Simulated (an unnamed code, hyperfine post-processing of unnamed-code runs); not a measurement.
# 7Li NMR of paramagnetic Li2CoP2O7, part 2 of 2

Wanted: contact shifts and dipolar anisotropies of 7Li, 31P and 17O in paramagnetic Li2CoP2O7 at 298 K.

DFT, PBEsol+U, plane-wave PAW, default files, collinear spin, scalar-relativistic.

So far: Starting point; Saturated spin state.

## (3) Spin flips

Above the ordering point the moments are not free: their couplings set the Weiss constant, which scales every shift. Reversing one ion measures these couplings, and shows at once how much of each shift that ion sends.

Contents of input.yaml:

```yaml
crystal:
  lattice:
    - [7.250621, -2.802047, 0.0]
    - [7.250621, 2.802047, 0.0]
    - [-3.669063, 0.0, 7.001302]
  atoms:
    - { symbol: Co, position: [0.0, 0.0, 0.0], spin: -2.5 }
    - { symbol: Co, position: [0.0, 0.0, 0.5], spin: 2.5 }
    - { symbol: P, position: [0.7585491966, 0.4631581305, 0.8660374192] }
    - { symbol: P, position: [0.4631581305, 0.7585491966, 0.3660374192] }
    - { symbol: P, position: [0.5368418695, 0.2414508034, 0.6339625808] }
    - { symbol: P, position: [0.2414508034, 0.5368418695, 0.1339625808] }
    - { symbol: O, position: [0.5106084052, 0.4893915948, 0.75] }
    - { symbol: O, position: [0.4893915948, 0.5106084052, 0.25] }
    - { symbol: O, position: [0.954257742, 0.2754325836, 0.7287891656] }
    - { symbol: O, position: [0.6509886892, 0.7357705025, 0.9252419295] }
    - { symbol: O, position: [0.3400326915, 0.8758433664, 0.5389630027] }
    - { symbol: O, position: [0.2754325836, 0.954257742, 0.2287891656] }
    - { symbol: O, position: [0.7357705025, 0.6509886892, 0.4252419295] }
    - { symbol: O, position: [0.8758433664, 0.3400326915, 0.0389630027] }
    - { symbol: O, position: [0.1241566336, 0.6599673085, 0.9610369973] }
    - { symbol: O, position: [0.2642294975, 0.3490113108, 0.5747580705] }
    - { symbol: O, position: [0.7245674164, 0.045742258, 0.7712108344] }
    - { symbol: O, position: [0.6599673085, 0.1241566336, 0.4610369973] }
    - { symbol: O, position: [0.3490113108, 0.2642294975, 0.0747580705] }
    - { symbol: O, position: [0.045742258, 0.7245674164, 0.2712108344] }
    - { symbol: Li, position: [0.3568843813, 0.0559767108, 0.8148490001] }
    - { symbol: Li, position: [0.9440232892, 0.6431156187, 0.6851509999] }
    - { symbol: Li, position: [0.0559767108, 0.3568843813, 0.3148490001] }
    - { symbol: Li, position: [0.6431156187, 0.9440232892, 0.1851509999] }
magnetization:
  spin_polarized: true
kpoints:
  mp_grid: { grid: [5, 5, 3] }
scf:
  lower_state_search: "off"
  occupations: { method: fermi_dirac, width: 0.02 }
hamiltonian:
  xc: pbesol
  hubbard: [{ species: Co, l: d, u_eff: 3.3 }]
output:
  efg:
    contact_densities: true
    quadrupole_moments_barn: { Co: 0.42, O: -0.02558, Li: -0.0401 }
  forces: false
```

The run is started by

```
$ dft run input.yaml --threads 4 --pin off --max-ram 16384MiB --backend cpu --events-out ev --progress --plain --runs-dir out
```

What it wrote:

```text
[a pick of lines, long numbers rounded; other set-up, energy and force rows are left out]
[...]
atom   1  Co V_zz =   +10.592372   η = 0.2781   by run symmetry: allowed   C_q = +107.5714 MHz
[...]
atom   2  Co V_zz =   +10.588748   η = 0.2781   by run symmetry: allowed   C_q = +107.5346 MHz
[...]
atom   3  P  V_zz =    +5.170570   η = 0.5935   by run symmetry: allowed
[...]
atom   4  P  V_zz =    +5.170552   η = 0.5935   by run symmetry: allowed
[...]
atom   5  P  V_zz =    +5.170552   η = 0.5935   by run symmetry: allowed
[...]
atom   6  P  V_zz =    +5.170570   η = 0.5935   by run symmetry: allowed
[...]
atom   7  O  V_zz =   +11.919670   η = 0.6761   by run symmetry: allowed   C_q = -7.3726 MHz
[...]
atom   8  O  V_zz =   +11.919670   η = 0.6761   by run symmetry: allowed   C_q = -7.3726 MHz
[...]
atom   9  O  V_zz =    +8.868556   η = 0.3149   by run symmetry: allowed   C_q = -5.4854 MHz
[...]
atom  15  O  V_zz =    +8.525002   η = 0.5111   by run symmetry: allowed   C_q = -5.2729 MHz
[...]
atom  16  O  V_zz =    +8.351330   η = 0.0659   by run symmetry: allowed   C_q = -5.1655 MHz
[...]
atom  17  O  V_zz =    +8.868538   η = 0.3149   by run symmetry: allowed   C_q = -5.4854 MHz
[...]
atom  18  O  V_zz =    +8.524990   η = 0.5112   by run symmetry: allowed   C_q = -5.2729 MHz
[...]
atom  19  O  V_zz =    +8.351331   η = 0.0659   by run symmetry: allowed   C_q = -5.1655 MHz
[...]
atom  20  O  V_zz =    +8.868556   η = 0.3149   by run symmetry: allowed   C_q = -5.4854 MHz
[...]
atom  21  Li V_zz =    +0.239309   η = 0.3683   by run symmetry: allowed   C_q = -0.2320 MHz
[...]
atom  22  Li V_zz =    +0.239309   η = 0.3683   by run symmetry: allowed   C_q = -0.2320 MHz
[...]
atom  23  Li V_zz =    +0.239309   η = 0.3683   by run symmetry: allowed   C_q = -0.2320 MHz
[...]
atom  24  Li V_zz =    +0.239309   η = 0.3683   by run symmetry: allowed   C_q = -0.2320 MHz
[...]
--- Band table (eV; the first three rows and the last of 76) ---
[...]
Occupation matrices written to <dir>
```

The job ended after 8.5 min (4 threads of Arm Neoverse V1, shared host; peak memory 5.6 GiB; 34 min of CPU time).

The parallel state has -21821.8585 eV at zero smearing. Each flip reverses one ion with all its periodic images. It gives an energy and, by half the change of the contact field, the share of that set of ions in each shift at 298 K (ppm; atoms of one site can get unlike shares):

| atom reversed | energy (eV) | change (meV) | Li | P | O(1) | O(2) | O(3) | O(4) |
| --- | --- | --- | --- | --- | --- | --- | --- | --- |
| Co1 | -21821.8627 | -4.2 | 14 / 20 | 136 / 1580 | 26 | -36 / 16900 | 568 / 619 | 127 / 11200 |

In mean-field theory Θ = ΔE (S + 1) / (6 S k_B): Θ = -14 K. Couplings between an ion and its own images are missing, but in this cell they lie beyond the nearest magnetic neighbours. Θ = 0 is used for the shifts.

## (4) Cost against result

Spin transfer to the ligands hangs on how far the functional delocalises the open shell, so other levels show how much the fields depend on it.

Contact fields (T) with all moments parallel; times on 4 threads of Arm Neoverse V1, shared host.

| level | moment (μB) | time | Li | P | O(1) | O(2) | O(3) | O(4) |
| --- | --- | --- | --- | --- | --- | --- | --- | --- |
| PBEsol +U Co 3.3 eV | 6.00 | 5.9 min | 0.00900 | 0.457 | 0.0138 | 4.50 | 0.316 | 3.01 |
| LDA +U Co 5 eV | 6.00 | 3.2 min | 0.00612 | 0.352 | -0.00878 | 4.20 | 0.282 | 2.77 |
| PBEsol +U Co 5 eV | 6.00 | 6.5 min | 0.00708 | 0.483 | 0.0437 | 4.18 | 0.288 | 2.80 |

## (5) Shifts at temperature

The shift is δ = B · g μB (S + 1) / (3 k_B (T − Θ)) with g = 2; at 298 K and Θ = 0 K one tesla gives 3757 ppm. The anisotropy is a sum over point dipoles on the Co ions, scaled alike; on atoms bound to Co, spin in their own p shell adds an anisotropy that this leaves out.

| site | nucleus | δ_iso (ppm) | with the calculated Θ | reduced anisotropy (ppm) | asymmetry |
| --- | --- | --- | --- | --- | --- |
| Li | 7Li | 34 | 32 | 854 | 0.27 |
| P | 31P | 1720 | 1640 | -519 | 0.92 |
| O(1) | 17O | 52 | 49 | -950 | 0.91 |
| O(2) | 17O | 16900 | 16200 | 2290 | 0.27 |
| O(3) | 17O | 1190 | 1140 | 311 | 0.41 |
| O(4) | 17O | 11300 | 10800 | 2700 | 0.10 |

The reduced anisotropy is δ_zz − δ_iso, with zz the principal value farthest from δ_iso. The Weiss constant adds its own doubt: exchange couplings from semilocal functionals with a U can miss even their sign, and a Θ lower by 100 K would lower every shift by 25 %.

7Li MAS at 4.7 T (77.8 MHz), 20 kHz, 298 K; contact and dipolar shift alone, no orbital or quadrupolar part; lines under 1.5 % of the strongest are left out. Lines of the NMR spectrum (strongest = 100):

| position (ppm) | label | intensity |
| --- | --- | --- |
| -737.6 | Li -3 | 4.3 |
| -480.5 | Li -2 | 27 |
| -223.3 | Li -1 | 100 |
| 33.8 | Li centre | 64 |
| 291.0 | Li +1 | 34 |
| 548.1 | Li +2 | 40 |
| 805.3 | Li +3 | 12 |
| 1062.4 | Li +4 | 3.8 |

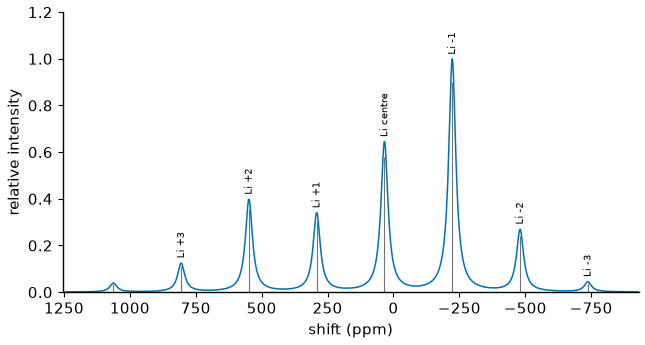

The NMR spectrum, broadened with Lorentzians of width 32 ppm; bars mark the lines.

31P MAS at 4.7 T (81.1 MHz), 20 kHz, 298 K; contact and dipolar shift alone, no orbital or quadrupolar part; lines under 1.5 % of the strongest are left out. Lines of the NMR spectrum (strongest = 100):

| position (ppm) | label | intensity |
| --- | --- | --- |
| 976.2 | P -3 | 2.7 |
| 1222.9 | P -2 | 14 |
| 1469.5 | P -1 | 47 |
| 1716.2 | P centre | 100 |
| 1962.9 | P +1 | 51 |
| 2209.5 | P +2 | 12 |
| 2456.2 | P +3 | 2.4 |

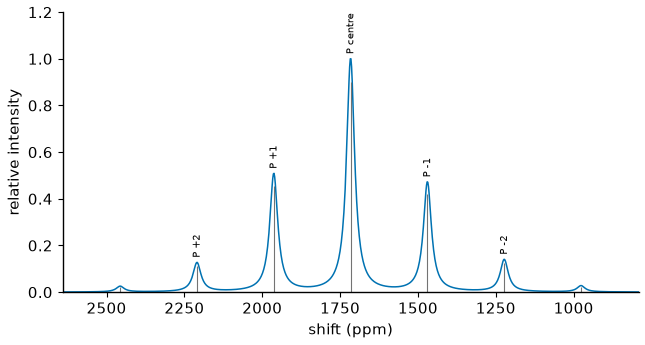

The NMR spectrum, broadened with Lorentzians of width 31 ppm; bars mark the lines.

## (6) What came out

```
spin of Co                                   : 1.50
Weiss constant, mean field (rough, not used) : -14 K
7Li contact shift at 298 K, Θ = 0 K          : 34 ppm
31P contact shift at 298 K, Θ = 0 K          : 1720 ppm
17O contact shift at 298 K, Θ = 0 K          : 52, 16900, 1190, 11300 ppm
```

**Reading.** At 298 K the Co moments shift 7Li on Li by 34 ppm, 31P on P by 1720 ppm, 17O on O(1) by 52 ppm, 17O on O(2) by 16900 ppm, 17O on O(3) by 1190 ppm and 17O on O(4) by 11300 ppm, scaled with a pure Curie law. No measured Weiss constant is at hand, and the one from single flips is too rough to scale with, so the shifts are given for a pure Curie law; each 30 K of Θ would move them by about 10 %. The calculated Θ of -14 K would multiply them by 0.96. Over the levels shown that keep the moment, the field at Li runs from 0.00612 T (LDA +U Co 5 eV) to 0.00900 T (PBEsol +U Co 3.3 eV); among the sites in the table it changes sign at O(1). On O(1) the levels differ even in sign, so neither size nor sign of that shift is settled. 1 further run of this session (trial settings, or flips that did not finish) is not shown. All this holds only well above the ordering temperature and the strongest exchange, neither of which is computed. The orbital (chemical) shift and the pseudocontact shift from g anisotropy are not included. The moment is taken as spin only; Co in this state can carry an orbital part, which raises the real effective moment. For anions bound to the magnetic ion the point-dipole anisotropy lacks the spin in their own p orbitals, and their lines are broad and relax fast. On O(1) and O(3) total and valence fields differ by over a quarter of the total (by up to 1.3 times the total); that core part hangs on the functional and on the program's treatment of the cores, and where it exceeds the total neither size nor sign of the shift is settled. The dipole sum is for a spherical crystallite; bulk susceptibility, which broadens real lines, and quadrupolar couplings are left out.

[Logs are printed without paths, hosts, clocks, repeated set-up lines and the standing remarks that a program may print on its own settings, such as how far it seeks lower states.]

[Hosts, paths, dates, database ids (printed as entryN), source tags and the programs' standing remarks are cut or masked in the printed files.]
